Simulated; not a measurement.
# Lattice dynamics of TlCl (Pm-3m), part 2 of 2

Aim: the phonons of TlCl (Pm-3m) at a cell relaxed beforehand at this level. After the zone centre comes a 4×4×4 q mesh on a 12×12×12 k mesh.

DFT LDA, scalar-relativistic, plane waves, PAW; PAW set soft_1.

So far. Step 2 (Linear response at the zone centre): Before it was imposed, the acoustic sum rule was missed by 3.7e-5 eV/Å² and the charge sum rule by 6.5e-6 e. Small misses are needed for a sound result but don't prove that mesh and cutoff are converged. The lowest optical mode is real, 64.1 cm⁻¹.

The database entry behind the starting cell differs from later determinations by our own check (0.1 to 0.3 % short, probably kX units), so it need not match the best structure at ambient conditions.

### 3. The dispersion

Stability and thermal properties need the whole zone. Linear response on a 4×4×4 q mesh gives force constants as far as a supercell of that size would, and the tensors from the zone-centre run are typed in so that the long-range dipole term is interpolated apart.

Input file input.yaml:

```yaml
crystal:
  lattice:
    - [3.6940908888, 0.0, 0.0]
    - [0.0, 3.6940908888, 0.0]
    - [0.0, 0.0, 3.6940908888]
  atoms:
    - { symbol: Tl, position: [0.0, 0.0, 0.0] }
    - { symbol: Cl, position: [0.5, 0.5, 0.5] }
kpoints:
  mp_grid: { grid: [12, 12, 12] }
hamiltonian:
  xc: lda
  pseudopotentials: { kind: paw, paw: { folder: soft_1 }, xc_functional: pbe }
scf:
  occupations: { method: fixed }
output:
  eigenvalues: true
phonons:
  method: dfpt
  qmesh: [4, 4, 4]
  temperatures: { t_max: 1000, t_step: 50 }
  qpath:
    path:
      - [[0.0, 0.0, 0.0], [0.0, 0.5, 0.0], [0.5, 0.5, 0.0], [0.0, 0.0, 0.0], [0.5, 0.5, 0.5], [0.0, 0.5, 0.0]]
      - [[0.5, 0.5, 0.5], [0.5, 0.5, 0.0]]
    npoints: 10
  non_analytic_term:
    high_frequency_dielectric_tensor: [[6.3318, 0.0, 0.0], [0.0, 6.3318, 0.0], [0.0, 0.0, 6.3318]]
    born_effective_charges:
      - { species: Tl, tensor: [[2.1711, 0.0, 0.0], [0.0, 2.1711, 0.0], [0.0, 0.0, 2.1711]] }
      - { species: Cl, tensor: [[-2.1711, 0.0, 0.0], [0.0, -2.1711, 0.0], [0.0, 0.0, -2.1711]] }
    source: "zone-centre run at this cell"
```

On the command line:

```console
$ dft run input.yaml --threads 4 --pin off --max-ram 10240MiB --backend cpu --events-out ev --progress --plain --runs-dir out
```

Numbers of over 12 decimals in the logs are rounded to 6 here.

The program printed:

```text
[...]
Crystal: 2 atoms, lattice volume = 50.411 Å³
Basis set: ecut = 420 eV, 1021 PW (Γ), exchange–correlation on 50×50×50 points (8 copies of the dense FFT grid, shifted against one another)
Bands: 14, of which v1, the nominal top of the filled ones, is band 10 counted from 1 (9 counted from 0)
Symmetry: 48 space group operations
k-points: 84 of 1728
[...]
SCF iter   1: F=—  HF=-12194.737954 eV  |F-HF|=—  |Δ(HF+E_count)|=         —  Δρ=4.48e-2  dr2=1.97e0  ethr=3.10e-3  ⟨swp⟩=4.1  Hψ=5653  notcnv=0  defer=124
[...]
SCF iter   9: F=-12194.063581 eV  HF=-12194.063581 eV  |F-HF|=5.46e-12  |Δ(HF+E_count)|=  1.09e-11  Δρ=2.90e-8  dr2=7.53e-13  ethr=1.00e-12  ⟨swp⟩=8.7  Hψ=7620  notcnv=0
SCF 1 converged in 9 iterations: F = -12194.063581 eV  dr2 = 7.53e-13
[...]
NSCF: frozen V_eff on 84 k-points
[...]
DFPT response loops at q = (0, 0, 0) (fractional): preconditioner auto → none (the input reference at scf.mixing.eps_inf says where Resta's filter doesn't serve); β = 0.50; Broyden in place of MSR1
[...]
SCF converged after 9 iterations
Free energy (F): -12194.063581 eV
[...]
Internal energy: -12194.063581 eV  (E = F + TS)
E sigma→0 (E₀):  -12194.063581 eV
Fermi energy:    6.624362 eV
[...]
--- Band table (eV; the first three rows and the last of 84) ---
  k-point 0: bands = [... 6 lower, 1.6211, 4.5515, 4.5515, 4.5515, 13.9059, 13.9059, 14.7007, 14.7007]
  k-point 1: bands = [... 6 lower, 1.5127, 4.5872, 4.5872, 4.6393, 13.3276, 13.9430, 14.5759, 14.5759]
  k-point 2: bands = [... 6 lower, 1.2368, 4.6868, 4.6868, 4.8832, 12.2009, 14.0502, 14.2412, 14.2412]
  k-point 83: bands = [... 6 lower, 4.0340, 4.0340, 4.0340, 4.4174, 8.4804, 8.4804, 8.4804, 19.8525]
--- Phonons (Γ-DFPT): 2 representative perturbations + reference (Σ response iterations 6) ---
  ASR residual: 1.156e-5 → 0.000e0 eV/Å²; symmetrization residual: 4.474e-7 eV/Å²
  ASR residual per site (eV/Å²): 1.16e-5 1.12e-5
  Γ frequencies (cm⁻¹): 0.00 0.00 0.00 64.07 64.07 64.07
--- Phonons (arbitrary-q DFPT): 10 irreducible q on the 4×4×4 mesh ---
  q = [0.0000, 0.0000, 0.0000] (star 1, of the zone-centre solve; hermiticity 1.96e-6, symmetrization 5.66e-12): -0.00 0.00 0.00 64.07 64.07 64.07
  q = [0.0000, 0.0000, 0.2500] (star 6, 4 solved perturbations in 1848 linear systems a pass and spin channel, the states on 588 of 1728 k-point pairs; hermiticity 1.74e-6, symmetrization 6.27e-13): 19.04 19.04 52.91 86.89 86.89 173.78
[...]
q = [0.0000, 0.2500, -0.5000] (star 12, 6 solved perturbations on 588 of 1728 k-point pairs; hermiticity 1.71e-6, symmetrization 1.12e-13): 17.40 38.60 59.01 96.20 106.95 144.79
[...]
sum rule: each row above includes the acoustic sum rule's correction from the zone centre's row sums; it moved no ω² by more than (0.29 cm⁻¹)²
  mesh force constants: q→R imaginary residual 1.58e-18; ASR residual 1.156e-5 → 0.000e0 eV/Å²; symmetrization residual 1.110e-15 eV/Å²
  interpolated dispersion: 63 rows × 6 modes
  density of states and harmonic sums: on the 20×20×20 q-mesh, interpolated from the force constants of a 4×4×4 supercell (with the dipole–dipole term of supplied tensors)
  largest difference from the sums on the solved wave vectors: F 1.04e-2 eV, S 1.44e-5 and C_V 4.00e-6 eV/K
  zero-point energy: 0.028964 eV/cell   skipped modes (ω ≤ 0): 3   left out of the sums: 6.25e-5 of the cell's modes: C_V's classical limit lies that fraction below 3 k_B per atom; for a crystal, a wire or a layer, F and S can be off by more, and a phonons.interpolated_qmesh denser along its periods is the remedy for the sampling
```

Run time: 3.5 min. Hardware: 4 threads of Arm Neoverse V2, shared host; peak memory 1.7 GiB.

Numbers from this step:

* sum-rule residual before enforcement: 1.16e-5 eV/Å²
* lowest frequency on the path: 0 cm⁻¹
* highest frequency on the path or at a solved wavevector: 176.6 cm⁻¹
* mean frequency: 77.9 cm⁻¹
* Debye temperature (second moment): 166 K
* logarithmic mean frequency: 64.2 cm⁻¹
* lowest mode on the q mesh (acoustic modes at Γ apart): 12.92 cm⁻¹
* zero-point energy per atom: 14.48 meV
* heat capacity at 300 K: 24.57 J/(mol atoms K)
* vibrational entropy at 300 K: 54.53 J/(mol atoms K)

Frequencies (cm⁻¹) solved at each irreducible wavevector; negative means imaginary. Frequencies by wavevector, by row:

```
q in reciprocal lattice units  star  mode 1  mode 2  mode 3  mode 4  mode 5  mode 6
                        0 0 0     1       0       0       0    64.1    64.1    64.1
                     0 0 0.25     6      19      19    52.9    86.9    86.9   173.8
                     0 0 -0.5     3    20.8    20.8    74.4   104.6   104.6   176.6
                  0 0.25 0.25    12    18.8    32.9    59.5    86.1    91.2   154.8
                  0 0.25 -0.5    12    17.4    38.6      59    96.2     107   144.8
                  0 -0.5 -0.5     3    12.9    42.7    42.7      86    98.6    98.6
               0.25 0.25 0.25     8    36.6    36.6    54.8     112     112   130.7
               0.25 0.25 -0.5    12      37    38.4    53.7    93.7     132   132.2
               0.25 -0.5 -0.5     6    36.6    47.3    47.3   126.3   127.7   127.7
               -0.5 -0.5 -0.5     1    48.2    48.2    48.2   149.1   149.1   149.1
```

Interpolated from a 4×4×4 q mesh, with the LO-TO term (at Γ the limit along the path; where Γ stands inside the path, tables give the limit on arrival). Phonon branches along the path, in cm⁻¹:

```
    point  branch 1  branch 2  branch 3  branch 4  branch 5  branch 6
        Γ         0         0         0        64        64       168
        X        21        21        74       105       105       177
        M        13        43        43        86        99        99
        Γ         0         0         0        64        64       168
        R        48        48        48       149       149       149
        X        21        21        74       105       105       177
jump to R        48        48        48       149       149       149
        M        13        43        43        86        99        99
```

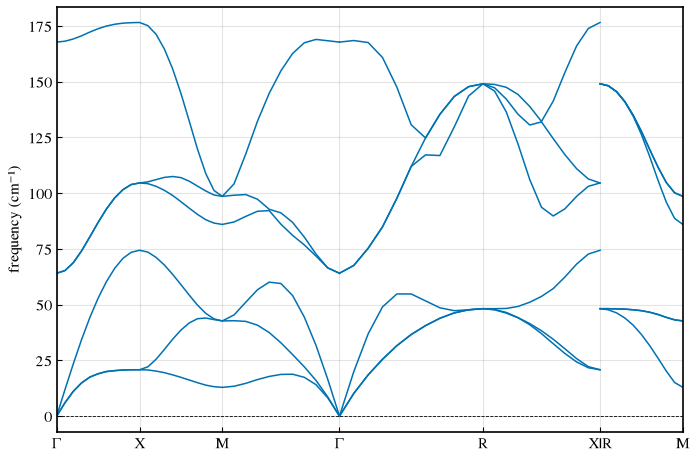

Phonon branches along the path.

The phonon density of states has structure finer than the step of the table below, so its rows give means over 10 cm⁻¹, whole bins alone (the curve runs from 1 to 177 cm⁻¹). Peaks (cm⁻¹: height): 21.0: 0.102, 43.0: 0.0833, 59.0: 0.0643, 93.0: 0.105, 133.0: 0.0437, 169.0: 0.0263.

Tetrahedra on a 20×20×20 mesh, mean over bins of 2 cm-1. Interpolated from a 4×4×4 q mesh. Table of phonon density of states by wavenumber; means over each step:

```
wavenumber (cm⁻¹)  phonon density of states (1/cm⁻¹/cell)
               10                                 0.00369
               20                                  0.0651
               30                                  0.0572
               40                                  0.0665
               50                                  0.0555
               60                                  0.0444
               70                                  0.0113
               80                                  0.0122
               90                                  0.0562
              100                                  0.0533
              110                                  0.0384
              120                                  0.0261
              130                                  0.0352
              140                                  0.0274
              150                                  0.0160
              160                                  0.0148
              170                                  0.0160
```

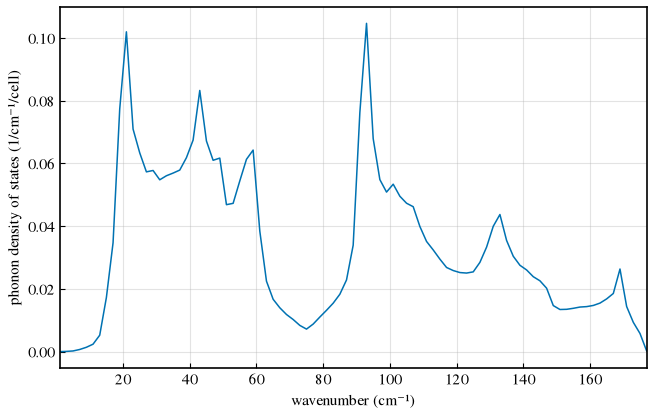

Phonon density of states, plotted against wavenumber.

The partial phonon density of states has structure finer than the step of the table below, so its rows give means over 10 cm⁻¹, whole bins alone (the curve runs from -10 to 192 cm⁻¹). Peaks (cm⁻¹: height): Cl 92.8: 0.0768, 129.6: 0.0366, 165.2: 0.0206; Tl 20.5: 0.0807, 33.2: 0.0625, 43.3: 0.0720, 57.3: 0.0564.

Phonopy on the run's constants, 15x15x15 mesh, Gaussian sigma 2.0 cm-1. Interpolated from a 4×4×4 q mesh. Partial phonon density of states against wavenumber; means over each step; values in 1/cm⁻¹/cell:

```
wavenumber (cm⁻¹)       Cl       Tl
                0   1.6e-5   1.1e-4
               10   2.7e-4  0.00523
               20  0.00102   0.0613
               30  0.00113   0.0573
               40  0.00169   0.0634
               50  0.00189   0.0551
               60  0.00254   0.0410
               70  0.00413  0.00801
               80   0.0117   9.8e-4
               90   0.0518  0.00257
              100   0.0521  0.00199
              110   0.0370   1.0e-3
              120   0.0258   3.7e-4
              130   0.0343   2.2e-4
              140   0.0284   9.0e-5
              150   0.0156   1.2e-4
              160   0.0143   3.9e-4
              170   0.0150   8.4e-4
              180  0.00121   3.0e-5
```

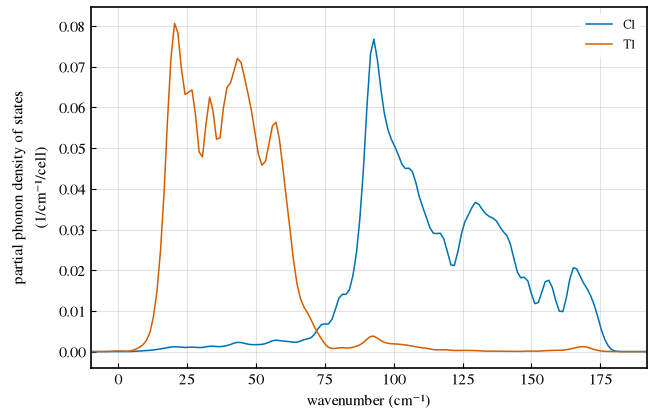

Partial phonon density of states against wavenumber.

Second derivatives of the energy by pair, one row for each kind of neighbour of each atom listed. Each entry sums the pair over the periodic images of the supercell that the q mesh stands for, and in a polar crystal it holds the long-range dipole part too. Force constants by pair, by row:

```
atom  neighbour  distance (Å)  third of the trace (eV/Å²)  along the pair's line (eV/Å²)
 Tl1     itself             0                       1.504                              –
 Tl1         Cl         3.199                     -0.1414                        -0.2618
 Tl1         Tl         3.694                     -0.0246                        -0.5417
 Tl1         Tl         5.224                       -0.01                        -0.1724
 Tl1         Cl         6.126                      0.0062                         0.0929
 Tl1         Tl         6.398                     -0.0316                        -0.1303
 Tl1         Tl         7.388                     -0.0182                        -0.1116
 Cl2     itself             0                        1.81                              –
 Cl2         Tl         3.199                     -0.1414                        -0.2618
 Cl2         Cl         3.694                     -0.0457                        -0.3185
 Cl2         Cl         5.224                      0.0115                        -0.1103
 Cl2         Tl         6.126                      0.0062                         0.0929
 Cl2         Cl         6.398                     -0.0949                         -0.305
 Cl2         Cl         7.388                     -0.0026                        -0.0941
```

Harmonic thermodynamic functions per atom, from the density of states. Interpolated from a 4×4×4 q mesh. Thermodynamic functions, by row:

```
T (K)  F_vib (meV/atom)  S (J/mol-atom/K)  C_V (J/mol-atom/K)
    0             14.48                 0                   0
   50             11.19             14.97               16.55
  100             -0.33             28.53               21.97
  200            -39.09             44.65               24.11
  300            -90.81             54.53               24.57
  400            -151.2             61.62               24.73
  500              -218             67.15                24.8
  600              -290             71.67               24.85
  700            -366.3             75.51               24.87
  800            -446.4             78.83               24.89
  900            -529.6             81.76                24.9
 1000            -615.7             84.39               24.91
```

Harmonic mean-square displacement, third of the trace. Interpolated from a 4×4×4 q mesh. Mean square displacements, by row:

```
T (K)  Tl1 U_eq (Å²)  Cl2 U_eq (Å²)
    0        0.00245         0.0045
  100        0.01248        0.00832
  300        0.03693        0.02208
  600        0.07376         0.0436
```

Symmetry leaves 10 wavevectors to solve. The lowest mode among them, the acoustic zeros apart, lies at q = (0, -0.5, -0.5) and is real, 12.9 cm⁻¹.

### 4. Results

```yaml
space_group_within_0p01_a: Pm-3m
volume_per_atom: 25.2 Å³
gap_on_the_k_mesh: 1.58 eV
highest_optical_mode_at_the_zone_centre_no_lo_to_term: 64.1 cm⁻¹
top_of_the_zone_centre_spectrum_with_the_field: 168 cm⁻¹
lowest_optical_zone_centre_mode: 64.1 cm⁻¹
mean_high_frequency_dielectric_constant: 6.33
mean_static_dielectric_constant: 43.4
largest_born_charge_third_of_the_trace: 2.17 e
lowest_mode_on_the_q_mesh_acoustic_modes_at_gamma_apart: 12.9 cm⁻¹
highest_frequency_on_the_path_or_at_a_solved_wavevector: 177 cm⁻¹
zero_point_energy_per_atom: 14.5 meV
heat_capacity_at_300_k: 24.6 J/(mol atoms K)
vibrational_entropy_at_300_k: 54.5 J/(mol atoms K)
debye_temperature_second_moment: 166 K
imaginary_modes_on_the_4x4x4_q_mesh: none
```

The structure is a minimum as far as tested: no mode is imaginary at the 10 irreducible wavevectors of the 4×4×4 mesh, and the softest away from the acoustic zeros lies at 13 cm⁻¹. Without the field, the optical modes at Γ form one degenerate level at 64 cm⁻¹. The highest mode in this list at Γ, 64.1 cm⁻¹, is mostly motion of Cl (85 % of the kinetic energy). With the macroscopic field of the longitudinal modes the top of the zone-centre spectrum lies at 168 cm⁻¹, against 64 cm⁻¹ without it. Lattice motion raises the mean dielectric constant from 6.332 to 43.43. The strongest infrared line is at 64 cm⁻¹. No mode is Raman active to first order. With the field response the log warns that the k mesh is coarse for the force constants too, so the frequencies may not be converged. Spin-orbit coupling is left out, which can matter for the heavy elements here. The PAW files were made for PBE and serve the other functionals too. These are harmonic frequencies at zero temperature: anharmonic shifts, linewidths and thermal expansion are left out.

[Logs are printed without paths, hosts, clocks, repeated set-up lines and the standing remarks that a program may print on its own settings, such as how far it seeks lower states.]

[Hosts, paths, dates, database ids (printed as entryN), source tags and the programs' standing remarks are cut or masked in the printed files.]
